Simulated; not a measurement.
# λ, α²F and ρ(T) of CaSn (Cmcm), part 2 of 3

Aim: how strongly do electrons couple to phonons in CaSn (Cmcm), and what resistivity does that give?

DFT PBEsol, scalar-relativistic, plane waves, PAW.

So far. Step 2 (Relaxing cell and atoms): The largest force is now 0.0047 eV/Å and the largest stress component 0.013 GPa. Step 3 (Relaxing tightly for phonons): The largest force is now 1.3e-4 eV/Å and the largest stress component 0.0028 GPa, small enough for phonons. The relaxed cell has a, b, c = 4.727, 11.443, 4.340 Å (conventional setting).

### Step 4. Phonons by linear response: q 2×2×2, k 4×4×4

Before any scattering is computed, the phonons show whether the structure is a minimum.

Input file input.yaml:

```yaml
crystal:
  lattice:
    - [2.3637293832, -5.7214213418, 0.0]
    - [2.3637293832, 5.7214213418, 0.0]
    - [0.0, 0.0, 4.3398163943]
  atoms:
    - { symbol: Ca, position: [0.1344524373, 0.8655475627, 0.25] }
    - { symbol: Ca, position: [0.8655475627, 0.1344524373, 0.75] }
    - { symbol: Sn, position: [0.4150826163, 0.5849173837, 0.25] }
    - { symbol: Sn, position: [0.5849173837, 0.4150826163, 0.75] }
kpoints:
  mp_grid: { grid: [4, 4, 4] }
hamiltonian:
  xc: pbesol
scf:
  occupations: { method: methfessel_paxton, width: 0.2 }
output:
  eigenvalues: true
phonons:
  method: dfpt
  qmesh: [2, 2, 2]
  temperatures: { t_max: 1000, t_step: 50 }
  qpath:
    path:
      - [[0.0, 0.0, 0.0], [-0.5, 0.5, 0.0], [-0.29267049, 0.70732951, 0.0]]
      - [[0.29267049, 0.29267049, 0.0], [0.0, 0.0, 0.0], [0.0, 0.0, 0.5], [0.29267049, 0.29267049, 0.5]]
      - [[-0.29267049, 0.70732951, 0.5], [-0.5, 0.5, 0.5], [-0.5, 0.5, 0.0]]
      - [[0.0, 0.0, 0.0], [0.0, 0.5, 0.0], [0.0, 0.5, 0.5], [0.0, 0.0, 0.5], [-0.5, 0.5, 0.5]]
    npoints: 10
```

On the command line:

```console
> dft run input.yaml --threads 8 --pin off --max-ram 16384MiB --backend cpu --events-out ev --progress --plain --runs-dir out
```

Numbers of over 12 decimals in the logs are rounded to 6 here.

Log:

```text
Warning: phonons: the dynamical matrix that this run interpolates holds no multipole term above the dipole-dipole one, and a site of this crystal is no centre of inversion, so its interpolated transverse optical and acoustic branches and sound speeds can stay off near Gamma, and the density of states and the thermodynamics with them. What a run solves at a wave vector of phonons.qpoints, Gamma apart, where the deck admits one, is free of this, and under fd what a larger phonons.supercell samples
[...]
Crystal: 4 atoms, lattice volume = 117.382 Å³
Basis set: ecut = 420 eV, 2283 PW (Γ), exchange–correlation on 90×90×60 points (8 copies of the dense FFT grid, shifted against one another)
Bands: 29, of which v1, the nominal top of the filled ones, is band 24 counted from 1 (23 counted from 0)
Symmetry: 8 space group operations
k-points: 21 of 64
[...]
SCF iter   1: F=—  HF=-15489.728025 eV  |F-HF|=—  |Δ(HF+E_count)|=         —  Δρ=3.01e-3  dr2=1.05e-2  ethr=1.77e-3  ⟨swp⟩=9.1  Hψ=3204  notcnv=0
[...]
SCF iter  11: F=-15489.724621 eV  HF=-15489.724621 eV  |F-HF|=1.82e-12  |Δ(HF+E_count)|=  1.09e-11  S|Δr|=    0.00e0  Δρ=2.44e-8  dr2=1.68e-12  ethr=1.00e-12  ⟨swp⟩=6.8  Hψ=2586  notcnv=0
SCF 1 converged in 11 iterations: F = -15489.724621 eV  dr2 = 1.68e-12
[...]
SCF iter   1: F=—  HF=-15489.724622 eV  |F-HF|=—  |Δ(HF+E_count)|=         —  Δρ=2.06e-7  dr2=6.29e-11  ethr=7.20e-8  ⟨swp⟩=4.5  Hψ=5259  notcnv=0
eigensolver tolerance schedule: the retry pair's looser diagonalisation over-reported the residual by 549804.97 of it (diagonalisation noise at an unbounded share of the residual, at the tolerance the schedule requests for it); recorded, not acted on — ethr = c·dr2/N_el stays at c = 1.0e-1
[...]
SCF iter   2: F=—  HF=-15489.724621 eV  |F-HF|=—  |Δ(HF+E_count)|=   1.65e-6  S|Δr|=    0.00e0  Δρ=8.46e-8  dr2=9.28e-12  ethr=1.00e-12  ⟨swp⟩=4.8  Hψ=2918  notcnv=0
SCF iter   3: F=-15489.724621 eV  HF=-15489.724621 eV  |F-HF|=5.46e-12  |Δ(HF+E_count)|=  7.28e-12  S|Δr|=    0.00e0  Δρ=5.87e-8  dr2=4.75e-12  ethr=1.00e-12  ⟨swp⟩=1.0  Hψ=1302  notcnv=0
SCF 2 converged in 3 iterations: F = -15489.724621 eV  dr2 = 4.75e-12
phonons: the bands overlap, so this run is a metal and interpolates without the dipole-dipole term. If the crystal is really an insulator or semiconductor, its LO-TO splitting is missing
NSCF: frozen V_eff on 21 k-points
WARN: eigensolver did not converge in 5 slots of this pass, the one above among them; of largest residual over every band (k=14): 1 band(s) unlocked (lowest unlocked band 28, counted from 0; max residual 1.81e-5 eV among the unlocked bands, 1.81e-5 eV over every band); of lowest unlocked band (k=1): band 28
[...]
DFPT response loops at q = (0, 0, 0) (fractional): preconditioner auto → Kerker (q_TF=auto, 2.351 Å⁻¹) (partly filled bands, converged f_vac=0.000); β = 1.00, the filter's whole step (`scf.mixing.beta` (0.50) is not read by the response loops under this deck's `scf.mixing.preconditioner`; to damp them name `kerker` or `kerker_dos`, under which they read `scf.mixing.beta`, and type it under 1.00, their step now; both keys bind the ground state too); Broyden in place of MSR1
[...]
SCF converged after 11 iterations
Stability not checked: this state was not tested for a lower state beside it, because cold or Methfessel-Paxton smearing, or corrected tetrahedra, fill the levels in a way that the test cannot read (fill_not_monotonic; see scf.lower_state_search)
Free energy (F): -15489.724621 eV
[...]
Internal energy: -15489.722918 eV  (E = F + TS)
E sigma→0 (E₀):  -15489.724195 eV
Entropy (-TS):   -0.001703 eV (-0.426 meV/atom)
Fermi energy:    8.712918 eV
[...]
--- Band table (eV; the first three rows and the last of 21) ---
  k-point 0: bands = [... 20 lower, 6.1011, 7.1974, 7.5577, 8.7917, 9.3573, 9.5656, 10.8246, 11.5908, ... 1 higher]
  k-point 1: bands = [... 20 lower, 5.8229, 6.4806, 7.3238, 8.6416, 8.9555, 9.7288, 10.3501, 10.6973, ... 1 higher]
  k-point 2: bands = [... 20 lower, 6.2695, 6.2695, 7.7774, 7.7774, 8.2808, 8.2808, 11.2309, 11.2309, ... 1 higher]
  k-point 20: bands = [... 20 lower, 5.0877, 5.0877, 7.9813, 7.9813, 9.6214, 9.6214, 11.2398, 11.2398, ... 1 higher]
--- Phonons (Γ-DFPT): 6 representative perturbations + reference (Σ response iterations 18) ---
  ASR residual: 3.641e-5 → 0.000e0 eV/Å²; symmetrization residual: 6.276e-6 eV/Å²
  ASR residual per site (eV/Å²): 1.72e-5 1.72e-5 3.64e-5 3.64e-5
  Γ frequencies (cm⁻¹): 0.00 0.00 0.00 49.42 122.13 131.03 143.45 147.18 161.92 164.47 172.77 172.81
--- Phonons (arbitrary-q DFPT): 6 irreducible q on the 2×2×2 mesh ---
  q = [0.0000, 0.0000, 0.0000] (star 1, of the zone-centre solve; hermiticity 2.13e-6, symmetrization 1.80e-13): -0.00 -0.00 0.00 49.42 122.13 131.03 143.45 147.18 161.92 164.47 172.77 172.81
  q = [0.0000, 0.0000, -0.5000] (star 1, 6 solved perturbations on 21 of 64 k-point pairs; hermiticity 1.56e-6, symmetrization 6.61e-13): 73.19 73.19 82.01 82.01 113.03 113.03 150.32 150.32 155.33 155.33 169.84 169.84
[...]
sum rule: each row above includes the acoustic sum rule's correction from the zone centre's row sums; it moved no ω² by more than (0.34 cm⁻¹)²
  mesh force constants: q→R imaginary residual 7.40e-18; ASR residual 3.641e-5 → 0.000e0 eV/Å²; symmetrization residual 5.329e-15 eV/Å²
  interpolated dispersion: 114 rows × 12 modes
  density of states and harmonic sums: on the 14×14×14 q-mesh, interpolated from the force constants of a 2×2×2 supercell (no non-analytic term)
  largest difference from the sums on the solved wave vectors: F 9.33e-2 eV, S 1.25e-4 and C_V 3.22e-5 eV/K
  zero-point energy: 0.090246 eV/cell   skipped modes (ω ≤ 0): 3   left out of the sums: 9.11e-5 of the cell's modes: C_V's classical limit lies that fraction below 3 k_B per atom; for a crystal, a wire or a layer, F and S can be off by more, and a phonons.interpolated_qmesh denser along its periods is the remedy for the sampling
```

Elapsed: 67 s, on 8 threads of Arm Neoverse V1, shared host; peak memory 0.88 GiB.

The column dr2 measures how far the density is from self-consistency, as an energy; F and HF (Harris–Foulkes) agree once it is small.

This step gave:

- zero point energy: 0.09025 eV/cell
- share of imaginary modes in the plain interpolation between solved wavevectors: 0
- highest frequency, solved or plainly interpolated: 179.3 cm⁻¹
- Debye temperature (second moment): 240 K

Solved on the 2×2×2 mesh alone; all other wavevectors are interpolated. Phonon branches along the path, in cm⁻¹:

| point | branch 1 | branch 2 | branch 3 | branch 4 | branch 9 | branch 10 | branch 11 | branch 12 |
| --- | --- | --- | --- | --- | --- | --- | --- | --- |
| Γ | 0 | 0 | 0 | 49 | 162 | 164 | 173 | 173 |
| Y | 29 | 38 | 48 | 76 | 157 | 163 | 172 | 179 |
| C0 | 58 | 74 | 81 | 82 | 155 | 159 | 162 | 168 |
| jump to Σ0 | 58 | 74 | 81 | 82 | 155 | 159 | 162 | 168 |
| Γ | 0 | 0 | 0 | 49 | 162 | 164 | 173 | 173 |
| Z | 73 | 73 | 82 | 82 | 155 | 155 | 170 | 170 |
| A0 | 62 | 62 | 71 | 71 | 167 | 167 | 177 | 177 |
| jump to E0 | 62 | 62 | 71 | 71 | 167 | 167 | 177 | 177 |
| T | 59 | 59 | 78 | 78 | 158 | 158 | 177 | 177 |
| Y | 29 | 38 | 48 | 76 | 157 | 163 | 172 | 179 |
| jump to Γ | 0 | 0 | 0 | 49 | 162 | 164 | 173 | 173 |
| S | 51 | 76 | 84 | 88 | 149 | 150 | 164 | 170 |
| R | 63 | 63 | 71 | 71 | 167 | 167 | 177 | 177 |
| Z | 73 | 73 | 82 | 82 | 155 | 155 | 170 | 170 |
| T | 59 | 59 | 78 | 78 | 158 | 158 | 177 | 177 |

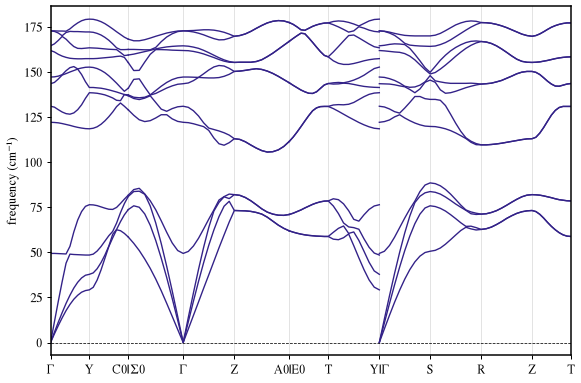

Phonon branches along the path.

Lowest modes at the softest wavevector of the mesh. The modes at q = (0.500, 0.500, 0.000) (shares of kinetic energy by element, %):

```
mode  frequency (cm⁻¹)  Ca %  Sn %
   1              29.2    18    82
   2              37.8    20    80
   3              48.5    11    89
   4              76.4     1    99
   5             118.5    55    45
   6             138.5    19    81
```

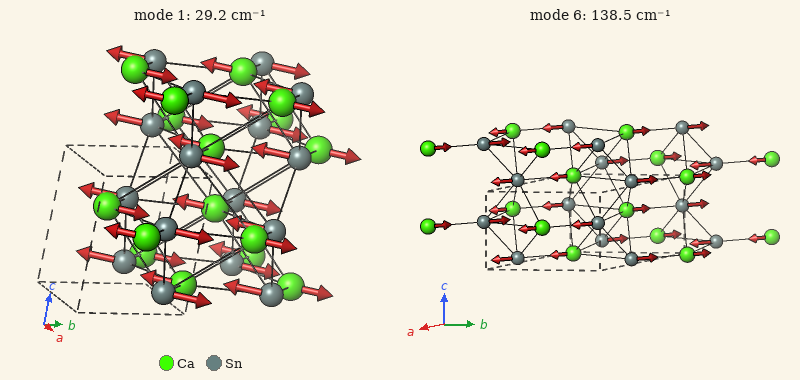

Displacement patterns of modes 1 and 6 at q = (0.500, 0.500, 0.000); arrows are exaggerated. 2×2×2 cells are drawn. The axes are those of the cell as run, not the conventional ones.

Among the solved wavevectors the lowest mode, translations apart, is 29.2 cm⁻¹, so these are real on this k mesh.

### Step 5. Electron–phonon run: q 2×2×2, k 4×4×4, scattering 8×8×8

The cheapest meshes give a first estimate and the cost of a run.

Changes to input.yaml since step 4:

```diff
@@ -29 +29,6 @@
     npoints: 10
+  electrical_resistivity:
+    mesh: [8, 8, 8]
+    temperatures: [20.0, 50.0, 80.0, 100.0, 150.0, 200.0, 273.0, 300.0, 400.0, 500.0, 600.0, 800.0]
+  superconductivity: { mesh: [8, 8, 8], eliashberg_equations: false }
+  electron_occupations: "off"
```

Log:

```text
[...]
Crystal: 4 atoms, lattice volume = 117.382 Å³
Basis set: ecut = 420 eV, 2283 PW (Γ), exchange–correlation on 90×90×60 points (8 copies of the dense FFT grid, shifted against one another)
Bands: 29, of which v1, the nominal top of the filled ones, is band 24 counted from 1 (23 counted from 0)
Symmetry: 8 space group operations
k-points: 21 of 64
[...]
SCF iter   1: F=—  HF=-15489.728025 eV  |F-HF|=—  |Δ(HF+E_count)|=         —  Δρ=3.01e-3  dr2=1.05e-2  ethr=1.77e-3  ⟨swp⟩=9.1  Hψ=3204  notcnv=0
[...]
SCF iter  11: F=-15489.724621 eV  HF=-15489.724621 eV  |F-HF|=1.82e-12  |Δ(HF+E_count)|=  1.09e-11  S|Δr|=    0.00e0  Δρ=2.44e-8  dr2=1.68e-12  ethr=1.00e-12  ⟨swp⟩=6.8  Hψ=2586  notcnv=0
SCF 1 converged in 11 iterations: F = -15489.724621 eV  dr2 = 1.68e-12
[...]
SCF iter   3: F=-15489.724621 eV  HF=-15489.724621 eV  |F-HF|=5.46e-12  |Δ(HF+E_count)|=  7.28e-12  S|Δr|=    0.00e0  Δρ=5.87e-8  dr2=4.75e-12  ethr=1.00e-12  ⟨swp⟩=1.0  Hψ=1302  notcnv=0
SCF 2 converged in 3 iterations: F = -15489.724621 eV  dr2 = 4.75e-12
[...]
SCF iter   1: F=—  HF=-15489.728025 eV  |F-HF|=—  |Δ(HF+E_count)|=         —  Δρ=3.01e-3  dr2=1.05e-2  ethr=1.77e-3  ⟨swp⟩=9.1  Hψ=3204  notcnv=0
[...]
SCF iter  11: F=-15489.724621 eV  HF=-15489.724621 eV  |F-HF|=1.82e-12  |Δ(HF+E_count)|=  1.09e-11  S|Δr|=    0.00e0  Δρ=2.44e-8  dr2=1.69e-12  ethr=1.00e-12  ⟨swp⟩=3.0  Hψ=1249  notcnv=0
SCF 3 converged in 11 iterations: F = -15489.724621 eV  dr2 = 1.69e-12
[...]
SCF converged after 11 iterations
[...]
Free energy (F): -15489.724621 eV
[...]
Internal energy: -15489.722918 eV  (E = F + TS)
E sigma→0 (E₀):  -15489.724195 eV
Entropy (-TS):   -0.001703 eV (-0.426 meV/atom)
Fermi energy:    8.712918 eV
[...]
--- Band table (eV; the first three rows and the last of 21) ---
  k-point 0: bands = [... 20 lower, 6.1011, 7.1974, 7.5577, 8.7917, 9.3573, 9.5656, 10.8246, 11.5908, ... 1 higher]
  k-point 1: bands = [... 20 lower, 5.8229, 6.4806, 7.3238, 8.6416, 8.9555, 9.7288, 10.3501, 10.6973, ... 1 higher]
  k-point 2: bands = [... 20 lower, 6.2695, 6.2695, 7.7774, 7.7774, 8.2808, 8.2808, 11.2309, 11.2309, ... 1 higher]
  k-point 20: bands = [... 20 lower, 5.0877, 5.0877, 7.9813, 7.9813, 9.6214, 9.6214, 11.2398, 11.2398, ... 1 higher]
[...]
ASR residual: 1.842e-5 → 0.000e0 eV/Å²; symmetrization residual: 2.823e-7 eV/Å²
  ASR residual per site (eV/Å²): 1.84e-5 1.84e-5 1.38e-5 1.38e-5
[...]
--- Phonons (arbitrary-q DFPT): 6 irreducible q on the 2×2×2 mesh ---
[...]
interpolated dispersion: 114 rows × 12 modes
[...]
--- Electrical resistivity: potentials and phonons of a 2×2×2 supercell ---
  scattering by harmonic phonons alone, with no dipole-dipole term; scattering by other electrons, impurities, surfaces and spin disorder is left out, and so is spin–orbit coupling
  the resistivity is that of a variational response, whose dependence on the energy is improved iteratively
  at the Fermi level of each mesh (of a tensor a third of its trace):
           mesh   spin    states/(eV spin)  plasma energy (eV)         λ      λ_tr    ħω_log (meV)
          8×8×8                     1.0791              3.1131    0.3573    0.3500          10.997
          4×4×4                     8.3934              2.8310    4.1174    3.5665          19.964
  resistivity on the deck's mesh, µΩ·cm:
     T (K)       trace/3  mesh converged            xx            yy            zz    lowest order   relaxation time
     20.00     3.1072e-1              no     2.6705e-1     4.6073e-1     2.0436e-1       4.5163e-1         3.3618e-1
     50.00      3.8525e0              no      3.4982e0      5.5899e0      2.4695e0        4.3160e0          3.8702e0
     80.00      9.0778e0              no      8.1301e0      1.3116e1      5.9870e0        9.5911e0          9.0002e0
    100.00      1.2699e1              no      1.1302e1      1.8332e1      8.4631e0        1.3202e1          1.2558e1
    150.00      2.1477e1              no      1.8962e1      3.0972e1      1.4497e1        2.2036e1          2.1195e1
    200.00      2.9808e1              no      2.6203e1      4.2972e1      2.0250e1        3.0564e1          2.9396e1
    273.00      4.1296e1              no      3.6090e1      5.9576e1      2.8221e1        4.2606e1          4.0696e1
    300.00      4.5369e1              no      3.9556e1      6.5494e1      3.1057e1        4.6972e1          4.4698e1
    400.00      5.9844e1              no      5.1669e1      8.6702e1      4.1160e1        6.2874e1          5.8898e1
    500.00      7.3616e1              no      6.2899e1      1.0716e2      5.0794e1        7.8513e1          7.2378e1
    600.00      8.6956e1              no      7.3522e1      1.2721e2      6.0135e1        9.4014e1          8.5410e1
    800.00      1.1302e2              no      9.3720e1      1.6696e2      7.8389e1        1.2487e2          1.1081e2
  mean free path at 20 K (of a tensor a third of its trace): 1262 nm by what each carries, 928 by the Fermi surface alone
  Hall coefficient in a weak field at 20 K (a third of the trace): -7.536e-11 m³/C (how far it moves between the two finest meshes is not known); by each state's relaxation time: -5.627e-11 m³/C; by a constant relaxation time: -4.437e-11 m³/C
[...]
the resistivity times a path that all electrons share, by the Fermi surface of the deck's mesh alone (a third of the trace): 2.788e-15 Ω·m²
  not converged in the mesh (λ; λ_tr; the resistivity at 20 K by 88.14 %; the resistivity at 50 K by 136.78 %; the resistivity at 80 K by 139.04 %; the resistivity at 100 K by 134.26 %; the resistivity at 150 K by 126.32 %; the resistivity at 200 K by 117.04 %; the resistivity at 273 K by 108.73 %; the resistivity at 300 K by 107.19 %; the resistivity at 400 K by 101.91 %; the resistivity at 500 K by 98.67 %; the res [...]
  vibrations of 8 cells: unjudged by the run; compare a larger repeat
  the changes of the potential over all sites missed a rigid shift's by 0.00 % (the site terms' by 0.08 %)
  between the force constants' wavevectors the phonons are obtained by Fourier interpolation alone: phonons.electron_occupations is off
--- Superconductivity: potentials and phonons of a 2×2×2 supercell ---
  pairing by harmonic phonons, in the closed forms alone; spin fluctuations are left out, and so is spin–orbit coupling
           mesh         λ    ħω_log (meV)  μ* declared at (meV)
          8×8×8    0.3573          10.997               13.724
          4×4×4    4.1174          19.964               20.679
  λ by the species' shares of the modes' patterns: Ca 0.1286, Sn 0.2286
  transition temperature on the deck's mesh (K), isotropic and anisotropic, restricted to the Fermi surface (FSR) and over the full bandwidth (FBW), and the last with the density of states resolved in a narrower window:
        μ*   McMillan   Allen–Dynes      iso. FSR      iso. FBW    aniso. FSR    aniso. FBW  narrow window
      0.08      0.462         0.469             -             -             -             -              -
      0.10      0.263         0.266             -             -             -             -              -
      0.12      0.131         0.133             -             -             -             -              -
      0.13      0.087         0.088             -             -             -             -              -
      0.14      0.054         0.055             -             -             -             -              -
      0.16      0.017         0.017             -             -             -             -              -
      0.20      0.000         0.000             -             -             -             -              -
  not judged without the Eliashberg equations: between neighbouring meshes, the two finest first, λ moves by 1052.51 %
  vibrations of 8 cells: unjudged by the run; compare a larger repeat
[...]
```

The job ended after 1.8 min (8 threads; peak memory 1.4 GiB; 13 min of CPU time).

This step gave:

```yaml
resistivity_at_300_k: 45.37 μΩ cm, mean of the axes
coupling_constant_lambda: 0.3573
density_of_states_at_the_fermi_level: 1.079 states/eV a spin and cell
log_mean_phonon_energy_omega_log: 11 meV
transport_coupling_constant_lambda_tr: 0.3521, 0.352, 0.3458 (xx, yy, zz)
drude_plasma_energy: 3.18, 2.491, 3.571 eV (xx, yy, zz)
resistivity_times_mean_free_path: 27.13, 36.66, 19.85 × 10⁻¹⁶ Ω m² (xx, yy, zz)
second_moment_phonon_energy_omega: 13.72 meV
```

Phonon-limited, linearised Boltzmann equation on a 8x8x8 mesh. The resistivity by temperature; values in μΩ cm:

| temperature (K) | along x | along y | along z |
| --- | --- | --- | --- |
| 20 | 0.267 | 0.461 | 0.204 |
| 50 | 3.50 | 5.59 | 2.47 |
| 80 | 8.13 | 13.1 | 5.99 |
| 100 | 11.3 | 18.3 | 8.46 |
| 150 | 19.0 | 31.0 | 14.5 |
| 200 | 26.2 | 43.0 | 20.2 |
| 273 | 36.1 | 59.6 | 28.2 |
| 300 | 39.6 | 65.5 | 31.1 |
| 400 | 51.7 | 86.7 | 41.2 |
| 500 | 62.9 | 107 | 50.8 |
| 600 | 73.5 | 127 | 60.1 |
| 800 | 93.7 | 167 | 78.4 |

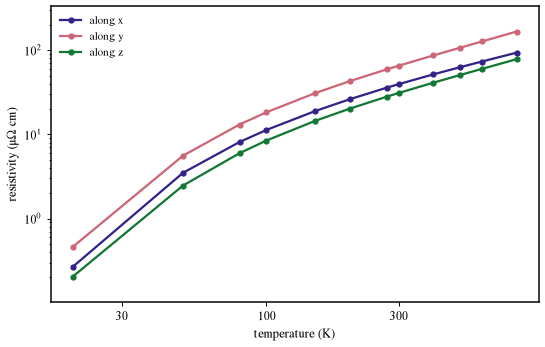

Resistivity, plotted against temperature.

Some states were left unconverged by the eigensolver. By its own test the run is not converged in the mesh. λ = 0.357 and 45.4 μΩ cm at 300 K. The run's own test puts 107 % between its two finest meshes on the component of the resistivity at 300 K that moves most, so it is not converged. By the run's own test λ moves by 1053 % between its two finest scattering meshes.

(Continued in part 3 of 3.)

[Logs are printed without paths, hosts, clocks, repeated set-up lines and the standing remarks that a program may print on its own settings, such as how far it seeks lower states.]

[Hosts, paths, dates, database ids (printed as entryN), source tags and the programs' standing remarks are cut or masked in the printed files.]
